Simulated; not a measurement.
# Band gap of Zr3N4 (I-43d) from density functionals to GW, part 2 of 2

Wanted: a ladder of band gaps for Zr3N4 (I-43d), from density functionals to G0W0.

Density functionals, hybrids and G0W0, plane waves, PAW. Known limits of the many-body steps: finite bands, screening cutoff and k mesh; no spin-orbit coupling in G0W0.

So far. Step 6 (HSE06 on the 4×4×4 mesh): Over mesh and listed points the gap is 1.571 eV, direct, at k = Γ. HSE06 against PBE: 1.571 − 0.689 = +0.882 eV. The runs also differ in mesh (6×6×6 and 4×4×4), so how much of this comes from the functional alone is not known. Step 7 (PBE0 on the 4×4×4 mesh): Over mesh and listed points the gap is 2.266 eV, direct, at k = Γ. PBE0 against HSE06: 2.266 − 1.571 = +0.695 eV, with the same mesh, files and cutoff, and both edges at the same k points.

In doubt: masses and optical values from hybrid runs of this build are listed as unsure (step 10), which bears on the screening that GW takes from such a start.

## (8) DDH-PBE0 on the 4×4×4 mesh

The input asks for a share of exact exchange of one over the crystal's ε∞, which the program works out first.

This step: DFT, dielectric-dependent PBE0 (fraction 1/eps_inf of PBE), plane waves, PAW; PAW set soft_1.

input.yaml

```yaml
crystal:
  lattice:
    - [-3.37, 3.37, 3.37]
    - [3.37, -3.37, 3.37]
    - [3.37, 3.37, -3.37]
  atoms:
    - { symbol: Zr, position: [0.25, 0.625, 0.375] }
    - { symbol: Zr, position: [0.375, 0.25, 0.625] }
    - { symbol: Zr, position: [0.75, 0.875, 0.125] }
    - { symbol: Zr, position: [0.125, 0.75, 0.875] }
    - { symbol: Zr, position: [0.625, 0.375, 0.25] }
    - { symbol: Zr, position: [0.875, 0.125, 0.75] }
    - { symbol: "N", position: [0.126, 0.126, 0.126] }
    - { symbol: "N", position: [0.874, 0.5, 0.0] }
    - { symbol: "N", position: [0.5, 0.0, 0.374] }
    - { symbol: "N", position: [0.0, 0.874, 0.5] }
    - { symbol: "N", position: [0.374, 0.5, 0.0] }
    - { symbol: "N", position: [0.626, 0.626, 0.626] }
    - { symbol: "N", position: [0.0, 0.374, 0.5] }
    - { symbol: "N", position: [0.5, 0.0, 0.874] }
  host: atoms
kpoints:
  mp_grid: { grid: [4, 4, 4] }
  band_path:
    path:
      - [0.0, 0.0, 0.0]
      - [0.5, -0.5, 0.5]
      - [0.0, 0.0, 0.5]
      - [0.25, 0.25, 0.25]
    npoints: 1
hamiltonian:
  xc:
    exchange: pbe
    correlation: pbe
    exx: { coeff: inverse_dielectric }
  pseudopotentials: { kind: paw, paw: { folder: soft_1 } }
scf:
  occupations: { method: fixed }
  n_extra_bands: 8
output:
  eigenvalues: true
```

On the command line:

```sh
dft run input.yaml --threads 2 --pin off --max-ram 73728MiB --backend cuda --events-out ev --progress --plain --runs-dir out --devices 1 --max-vram 13GiB
```

Numbers of over 12 decimals in the logs are rounded to 6 here.

The log of the run:

```text
[...]
the fraction of exact exchange is that of a crystal of Zr6N8
GPUs: using 1 of 1 available (devices: 1).
[...]
a weight of exact exchange comes from the crystal, and the text's number only plans the run
Solving k-mesh 4×4×4 for the fraction of exact exchange
[...]
Fermi energy:    15.924635 eV
[...]
--- Band table (eV; the first three rows and the last of 8) ---
  k-point 0: bands = [... 52 lower, 14.6263, 15.9246, 15.9246, 15.9246, 17.1016, 17.1016, 17.9391, 17.9391, ... 4 higher]
  k-point 1: bands = [... 52 lower, 14.5930, 14.9956, 15.3871, 15.6177, 17.8351, 17.9544, 18.4860, 18.4993, ... 4 higher]
  k-point 2: bands = [... 52 lower, 14.3458, 14.3458, 14.9926, 14.9926, 18.7245, 18.7245, 18.7973, 18.7973, ... 4 higher]
  k-point 7: bands = [... 52 lower, 15.3412, 15.3412, 15.3412, 15.3412, 19.9071, 19.9071, 19.9071, 19.9071, ... 4 higher]
[key lines of the parts left out:]
Free energy (F): -28199.910271 eV
```

Wall time 55 s (1 × NVIDIA H100 80GB HBM3 (shared by 6 runs) with 2 threads of AMD EPYC 7R13 (Zen 3), shared host); peak memory 1.8 GiB; 87 s of CPU time.

Numbers from this step:

| Property | Result |
| --- | --- |
| gap | 1.177 eV |
| valence top at | Γ |
| conduction bottom at | Γ |
| least direct gap | 1.177 eV |
| exact-exchange fraction | 0.08100 |

Over mesh and listed points the gap is 1.177 eV, direct, at k = Γ. DDH-PBE0 against PBE0: 1.177 − 2.266 = −1.089 eV, with the same mesh, files and cutoff, and both edges at the same k points.

## (9) G0W0@PBE, 4×4×4 mesh, 839 empty bands, screening to 180 eV, PAW set soft_1 files

G0W0 replaces the xc potential by a self-energy built once from the orbitals of the start. Levels are corrected in the window of bands that the input names, at points of the mesh.

This step: G0W0 on PBE, plane waves, PAW; PAW set soft_1.

Changes to input.yaml since step 8:

```diff
@@ -20,17 +20,6 @@
     - { symbol: "N", position: [0.5, 0.0, 0.874] }
-  host: atoms
 kpoints:
   mp_grid: { grid: [4, 4, 4] }
-  band_path:
-    path:
-      - [0.0, 0.0, 0.0]
-      - [0.5, -0.5, 0.5]
-      - [0.0, 0.0, 0.5]
-      - [0.25, 0.25, 0.25]
-    npoints: 1
 hamiltonian:
-  xc:
-    exchange: pbe
-    correlation: pbe
-    exx: { coeff: inverse_dielectric }
+  xc: pbe
   pseudopotentials: { kind: paw, paw: { folder: soft_1 } }
@@ -38,4 +27,7 @@
   occupations: { method: fixed }
-  n_extra_bands: 8
-output:
-  eigenvalues: true
+gw:
+  n_empty_bands: 839
+  ecut_chi: 180.0
+  qp_bands: [v4, c4]
+  qp_kpoints: band_edges
+  screening: { model: contour_deformation }
```

The log of the run:

```text
GPUs: using 1 of 1 available (devices: 1).
[...]
GPU FFT provider: cuFFT
GPU libraries: cuBLAS 13.8.2, cuFFT 12.4.0, cuSOLVER 12.3.4
Crystal: 14 atoms, lattice volume = 153.091 Å³
Basis set: ecut = 420 eV, 3043 PW (Γ)
Bands: 70, of which v1, the nominal top of the filled ones, is band 56 counted from 1 (55 counted from 0)
Symmetry: 24 space group operations
[...]
k-points: 8 of 64 (time reversal used)
[...]
0    60     17.7006   -11.3955    -4.8011   -16.5961  0.7917    18.1017    18.1001  root
[...]
7    57     19.6000   -12.4503    -5.1278   -18.0415  0.7607    20.0668    20.0633  root
     7    58     19.6000   -12.4503    -5.1278   -18.0415  0.7607    20.0668    20.0633  root
     7    59     19.6000   -12.4503    -5.1278   -18.0415  0.7607    20.0668    20.0633  root
     7    60     19.6000   -12.4503    -5.1278   -18.0415  0.7607    20.0668    20.0633  root
[key lines of the parts left out:]
SCF converged after 8 iterations
Free energy (F): -28195.909251 eV
Fermi energy:    16.198239 eV
```

Run time: 68 s. Hardware: 1 × NVIDIA H100 80GB HBM3 (shared by 6 runs) with 2 threads; peak memory 2.8 GiB.

Numbers from this step:

```yaml
bands_summed: 895
rpa_eps_infinity_on_this_mesh_eigenvalues: 11.87, 11.87, 11.87
plane_waves_in_the_screening_matrix: 887
g0w0_gap_over_the_corrected_points: 1.254 eV
k_of_the_valence_top: 0, 0, 0
k_of_the_conduction_bottom: 0, 0, 0
starting_gap_on_the_mesh: 0.6894 eV
z_at_the_valence_top: 0.7548
z_at_the_conduction_bottom: 0.7960
least_direct_g0w0_gap_over_the_corrected_points: 1.254 eV
```

Over 7 of 8 irreducible mesh points the G0W0 gap is 1.254 eV, direct, at k = Γ. The PBE gap of this run on the mesh is 0.689 eV. The two states that bound the G0W0 gap lie that far apart at the start, so the correction of the gap is 1.254 − 0.689 = +0.565 eV.

## (10) G0W0@HSE06, 4×4×4 mesh, 390 empty bands, screening to 108 eV, PAW set soft_1 files

This step: G0W0 on HSE06, plane waves, PAW; PAW set soft_1.

Changes to input.yaml since step 9:

```diff
@@ -23,3 +23,3 @@
 hamiltonian:
-  xc: pbe
+  xc: hse06
   pseudopotentials: { kind: paw, paw: { folder: soft_1 } }
@@ -28,4 +28,4 @@
 gw:
-  n_empty_bands: 839
-  ecut_chi: 180.0
+  n_empty_bands: 390
+  ecut_chi: 108
   qp_bands: [v4, c4]
```

The log of the run:

```text
GPUs: using 1 of 1 available (devices: 1).
[...]
GPU FFT provider: cuFFT
GPU libraries: cuBLAS 13.8.2, cuFFT 12.4.0, cuSOLVER 12.3.4
Crystal: 14 atoms, lattice volume = 153.091 Å³
Basis set: ecut = 420 eV, 3043 PW (Γ)
Bands: 70, of which v1, the nominal top of the filled ones, is band 56 counted from 1 (55 counted from 0)
Symmetry: 24 space group operations
[...]
k-points: 8 of 64 (time reversal used)
[...]
0    59     18.1114   -10.9816    -4.5163   -15.8011  0.8182    18.4152    18.4146  root
     0    60     18.1114   -10.9816    -4.5163   -15.8011  0.8182    18.4152    18.4146  root
[...]
7    57     20.1736   -12.0427    -4.6960   -17.0953  0.7949    20.5317    20.5303  root
     7    58     20.1736   -12.0427    -4.6960   -17.0953  0.7949    20.5317    20.5303  root
     7    59     20.1736   -12.0427    -4.6960   -17.0953  0.7949    20.5317    20.5303  root
     7    60     20.1736   -12.0427    -4.6960   -17.0953  0.7949    20.5317    20.5303  root
[key lines of the parts left out:]
Free energy (F): -28209.891361 eV
Fermi energy:    15.663444 eV
```

The job ended after 69 s (1 × NVIDIA H100 80GB HBM3 (shared by 6 runs) with 2 threads; peak memory 2.4 GiB).

Numbers from this step:

```
bands summed                                    : 446
RPA ε∞ on this mesh (eigenvalues)               : 8.696, 8.696, 8.696
plane waves in the screening matrix             : 381
G0W0 gap over the corrected points              : 1.363 eV
k of the valence top                            : 0, 0, 0
k of the conduction bottom                      : 0, 0, 0
starting gap on the mesh                        : 1.571 eV
Z at the valence top                            : 0.7878
Z at the conduction bottom                      : 0.8218
least direct G0W0 gap over the corrected points : 1.363 eV
```

Over 7 of 8 irreducible mesh points the G0W0 gap is 1.363 eV, direct, at k = Γ. The HSE06 gap of this run on the mesh is 1.571 eV. The two states that bound the G0W0 gap lie that far apart at the start, so the correction of the gap is 1.363 − 1.571 = −0.208 eV. G0W0@HSE06 against G0W0@PBE with 446 bands (a further run, in the table below): 1.363 − 1.120 = +0.243 eV, with the same mesh, files and cutoffs, and both edges at the same k points.

## (11) G0W0@LDA, 4×4×4 mesh, 390 empty bands, screening to 108 eV, PAW set soft_1 files

This step: G0W0 on LDA, plane waves, PAW; PAW set soft_1.

Changes to input.yaml since step 10:

```diff
@@ -23,4 +23,4 @@
 hamiltonian:
-  xc: hse06
-  pseudopotentials: { kind: paw, paw: { folder: soft_1 } }
+  xc: lda
+  pseudopotentials: { kind: paw, paw: { folder: soft_1 }, xc_functional: pbe }
 scf:
```

The log of the run:

```text
GPUs: using 1 of 1 available (devices: 1).
[...]
GPU FFT provider: cuFFT
GPU libraries: cuBLAS 13.8.2, cuFFT 12.4.0, cuSOLVER 12.3.4
Crystal: 14 atoms, lattice volume = 153.091 Å³
Basis set: ecut = 420 eV, 3043 PW (Γ)
Bands: 70, of which v1, the nominal top of the filled ones, is band 56 counted from 1 (55 counted from 0)
Symmetry: 24 space group operations
[...]
k-points: 8 of 64 (time reversal used)
[...]
0    60     17.3288   -11.3818    -4.6631   -16.9052  0.7935    18.1972    18.1892  root
[...]
7    57     19.2555   -12.4355    -4.9534   -18.3041  0.7632    20.1863    20.1706  root
     7    58     19.2555   -12.4355    -4.9534   -18.3041  0.7632    20.1863    20.1706  root
     7    59     19.2555   -12.4355    -4.9534   -18.3041  0.7632    20.1863    20.1706  root
     7    60     19.2555   -12.4355    -4.9534   -18.3041  0.7632    20.1863    20.1706  root
[key lines of the parts left out:]
SCF converged after 8 iterations
Free energy (F): -27480.056887 eV
Fermi energy:    15.887459 eV
```

Wall time 23 s (1 × NVIDIA H100 80GB HBM3 (shared by 6 runs) with 2 threads); peak memory 1.6 GiB.

Numbers from this step:

| Quantity | Value |
| --- | --- |
| bands summed | 446 |
| RPA ε∞ on this mesh (eigenvalues) | 12.17, 12.17, 12.17 |
| plane waves in the screening matrix | 381 |
| G0W0 gap over the corrected points | 1.183 eV |
| k of the valence top | 0, 0, 0 |
| k of the conduction bottom | 0, 0, 0 |
| starting gap on the mesh | 0.6213 eV |
| Z at the valence top | 0.7583 |
| Z at the conduction bottom | 0.7976 |
| least direct G0W0 gap over the corrected points | 1.183 eV |

Over 7 of 8 irreducible mesh points the G0W0 gap is 1.183 eV, direct, at k = Γ. The LDA gap of this run on the mesh is 0.621 eV. The two states that bound the G0W0 gap lie that far apart at the start, so the correction of the gap is 1.183 − 0.621 = +0.562 eV. G0W0@LDA against G0W0@HSE06 with 446 bands: 1.183 − 1.363 = −0.180 eV, with the same mesh, files and cutoffs, and both edges at the same k points.

## (12) The ladder

Each gap is the least one over the points named; times are wall times on shared hosts, not benchmarks. A G0W0 time includes the run's own self-consistent start. Runs with listed points see these and the mesh alone, so an edge that moves elsewhere is missed. Rows marked * are further runs, not shown as steps, whose inputs differ from the G0W0 step on the same start in the columns given; solver thresholds can differ too.

```
     level   mesh       files, cutoff  bands summed, screening                          points  gap (eV)  valence top  conduction bottom  least direct gap (eV)   time
       LDA  6×6×6  soft_1 PAW, 420 eV                        -          mesh and listed points     0.621            Γ                  Γ                  0.621  6.5 s
    PBEsol  6×6×6  soft_1 PAW, 420 eV                        -          mesh and listed points     0.623            Γ                  Γ                  0.623  3.9 s
       PBE  6×6×6  soft_1 PAW, 420 eV                        -                   mesh and path     0.689            Γ                  Γ                  0.689  9.9 s
   PBE+SOC  6×6×6  soft_1 PAW, 420 eV                        -          mesh and listed points     0.664            Γ                  Γ                  0.664  6.4 s
     HSE06  4×4×4  soft_1 PAW, 420 eV                        -          mesh and listed points     1.571            Γ                  Γ                  1.571   35 s
      PBE0  4×4×4  soft_1 PAW, 420 eV                        -          mesh and listed points     2.266            Γ                  Γ                  2.266   33 s
  DDH-PBE0  4×4×4  soft_1 PAW, 420 eV                        -          mesh and listed points     1.177            Γ                  Γ                  1.177   55 s
 G0W0@PBE*  4×4×4  soft_1 PAW, 420 eV               193, 54 eV  7 of 8 irreducible mesh points     1.026            Γ                  Γ                  1.026  9.5 s
 G0W0@PBE*  4×4×4  soft_1 PAW, 420 eV              446, 108 eV  7 of 8 irreducible mesh points     1.120            Γ                  Γ                  1.120   20 s
  G0W0@PBE  4×4×4  soft_1 PAW, 420 eV              895, 180 eV  7 of 8 irreducible mesh points     1.254            Γ                  Γ                  1.254   68 s
 G0W0@PBE*  2×2×2  soft_1 PAW, 420 eV              446, 108 eV   all 3 irreducible mesh points     1.100            Γ                  Γ                  1.100  7.2 s
G0W0@HSE06  4×4×4  soft_1 PAW, 420 eV              446, 108 eV  7 of 8 irreducible mesh points     1.363            Γ                  Γ                  1.363   69 s
  G0W0@LDA  4×4×4  soft_1 PAW, 420 eV              446, 108 eV  7 of 8 irreducible mesh points     1.183            Γ                  Γ                  1.183   23 s
```

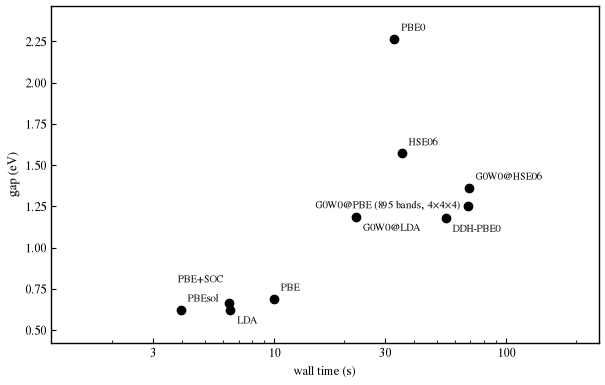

Gap against wall time for the runs shown as steps.

## (13) Outcome

```yaml
lda_over_mesh_and_listed_points: 0.621 eV
pbesol_over_mesh_and_listed_points: 0.623 eV
pbe_over_mesh_and_path: 0.689 eV
pbe_soc_over_mesh_and_listed_points: 0.664 eV
hse06_over_mesh_and_listed_points: 1.571 eV
pbe0_over_mesh_and_listed_points: 2.266 eV
ddh_pbe0_over_mesh_and_listed_points: 1.177 eV
g0w0_pbe_895_bands_4x4x4_over_7_of_8_irreducible_mesh_points: 1.254 eV
g0w0_hse06_over_7_of_8_irreducible_mesh_points: 1.363 eV
g0w0_lda_over_7_of_8_irreducible_mesh_points: 1.183 eV
known_limits: finite bands, screening cutoff and k mesh; no spin-orbit coupling in G0W0
```

What this shows: The rows run from 0.621 eV (LDA) to 2.266 eV (PBE0). They differ in mesh, bands and screening cutoff of G0W0 and the points over which the gap was sought as well as in level, so only pairs that share these are like for like. PBEsol against LDA: 0.623 − 0.621 = +0.002 eV, with the same mesh, files and cutoff, and both edges at the same k points. PBE against PBEsol: 0.689 − 0.623 = +0.066 eV, with the same mesh, files and cutoff, and both edges at the same k points. PBE+SOC against PBE: 0.664 − 0.689 = −0.025 eV, with the same mesh, set of files (read in its fully relativistic form for the spin-orbit run) and cutoff, and both edges at the same k points. The spin-orbit run sees mesh and listed points alone, so its gap is an upper bound: the coupling can move an edge off these points, the more so as this crystal has no centre of inversion, and the change over the zone, its sign included where it is small, is not known. PBE0 against HSE06: 2.266 − 1.571 = +0.695 eV, with the same mesh, files and cutoff, and both edges at the same k points. DDH-PBE0 against PBE0: 1.177 − 2.266 = −1.089 eV, with the same mesh, files and cutoff, and both edges at the same k points. G0W0@HSE06 against G0W0@PBE with 446 bands: 1.363 − 1.120 = +0.243 eV, with the same mesh, files and cutoffs, and both edges at the same k points. G0W0@LDA against G0W0@HSE06 with 446 bands: 1.183 − 1.363 = −0.180 eV, with the same mesh, files and cutoffs, and both edges at the same k points. The dielectric-dependent hybrid took 0.081 of exact exchange, against 0.25 in PBE0. G0W0@PBE (895 bands, 4×4×4) moves the gap of its own start on the mesh by 1.254 − 0.689 = +0.565 eV, between the same two levels. Both edges that PBE shows over mesh and path lie at k points where levels were corrected. Levels at other points were not corrected, so a lower G0W0 gap elsewhere in the zone is not ruled out. G0W0@HSE06 moves the gap of its own start on the mesh by 1.363 − 1.571 = −0.208 eV, between the same two levels. Both edges that HSE06 shows over mesh and listed points lie at k points where levels were corrected. Levels at other points were not corrected, so a lower G0W0 gap elsewhere in the zone is not ruled out. G0W0@LDA moves the gap of its own start on the mesh by 1.183 − 0.621 = +0.562 eV, between the same two levels. Both edges that LDA shows over mesh and listed points lie at k points where levels were corrected. Levels at other points were not corrected, so a lower G0W0 gap elsewhere in the zone is not ruled out. What spin-orbit coupling does to the G0W0 levels was not computed, so no sum with the G0W0 gap is formed. For G0W0@PBE: from 193 bands and 54 eV to 895 bands and 180 eV the gap moves by 1.254 − 1.026 = +0.228 eV (rung by rung 1.026, 1.120, 1.254 eV); bands and screening cutoff rise together, so their parts are not told apart. A line in one over the bands through the two highest rungs gives 1.254 + (1.254 − 1.120) × 446 / (895 − 446) = 1.387 eV, and through the pair below 1.120 + (1.120 − 1.026) × 193 / (446 − 193) = 1.192 eV. The two differ by 0.195 eV, not under the 0.030 eV asked, so the law does not hold well over these rungs and the limit is not known. The other G0W0 rows are shown at one basis each (446 bands), so their distance from the limit is not known here. With the 2×2×2 mesh in place of the 4×4×4 mesh and all else as in the G0W0@PBE row with 446 bands, the gap differs by 1.100 − 1.120 = −0.020 eV, and that of the start by 0.689 − 0.689 = +0.000 eV. The G0W0 runs are scalar-relativistic. G0W0@PBE runs of this series with other atomic data on the same mesh, not shown as steps, give 1.117 eV (hard PAW, 870 eV, 446 bands, screening to 108 eV; the table's row with the same empty bands and screening cutoff has 1.120 eV); where bands and cutoffs differ too, the part of the files is not isolated.

[Paths, hosts, dates, memory and timing lines, banners, echoed tables and standing remarks are left out of the program output.]

[Logs are printed without paths, hosts, clocks, repeated set-up lines and the standing remarks that a program may print on its own settings, such as how far it seeks lower states.]

[Runs of the session that timed out or met a known fault of the program may be left out.]

[Cells called generated may have been cut or substituted from an entry of the Crystallography Open Database or the Materials Project.]

[Hosts, paths, dates, database ids (printed as entryN), source tags and the programs' standing remarks are cut or masked in the printed files.]

[Where an RPA ε∞ is given, it is that of the G0W0 mesh and is not shown converged in it. Names of k-points follow the symmetry that the program found, which can be lower than the space group named. Band edges on a path are those of the sampled points; other points can move an edge, and change direct to indirect where valleys lie close.]

[Hybrid gaps are those of their k-mesh and are not shown converged in it.]
